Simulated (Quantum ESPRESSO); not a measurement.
# Electronic density of states of CH₃Cl

CH₃Cl in the orthorhombic space group Cmc2₁; a = 6.501 Å, b = 5.121 Å and c = 7.652 Å. Computed with PBEsol in Quantum ESPRESSO (a plane-wave cutoff of 544 eV and 6 × 6 × 4 k-points). The curves are smoothed (Gaussian, σ = 0.18 eV). Zero is the top of the valence band.

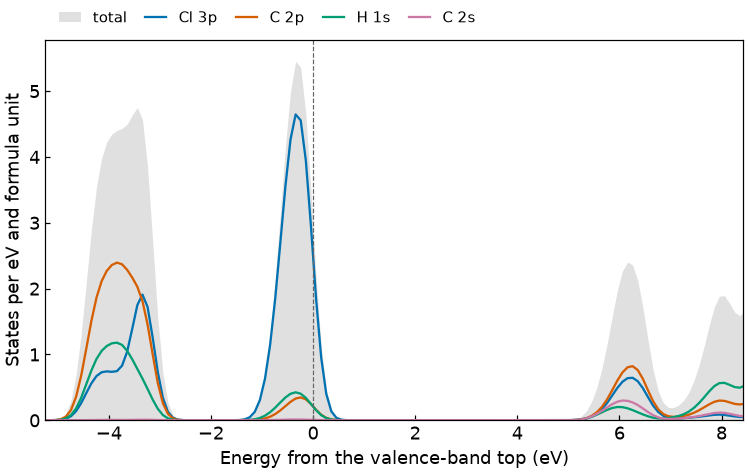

The uppermost 1 eV of the filled states is mainly Cl 3p (85 %). Above the gap of 5.5 eV, the first 1.5 eV of empty states are a mix of C 2p (33 %), Cl 3p (26 %) and C 2s (13 %). The filled states in the plot form two groups, 2.0 eV from each other: 4 electrons per formula unit between −1.0 and 0.0 eV (Cl 3p leads) and 6 electrons per formula unit between −4.6 and −3.0 eV (C 2p leads). The highest peak of filled states in the plot, at about −0.3 eV, is mostly Cl 3p (85 %).

PBEsol as a rule gives too small a gap. Whether CH₃Cl takes this structure at room conditions isn't tested here.

Measured cost of this study's runs, whether or not they are used above (PBEsol, H3CCl, 10 atoms, k-mesh 6×6×4, cutoff 544.2 eV), all on 4 MPI ranks of Arm Neoverse V1, shared host:

| program | run | wall time |
| --- | --- | --- |
| Quantum ESPRESSO's pw.x | SCF | 20 s |
| Quantum ESPRESSO's projwfc.x | projections | 2 s |

Each time is that of one step. Some steps read the files of earlier runs, which need not all be listed here.

[This study's Quantum ESPRESSO runs used version 7.5.]
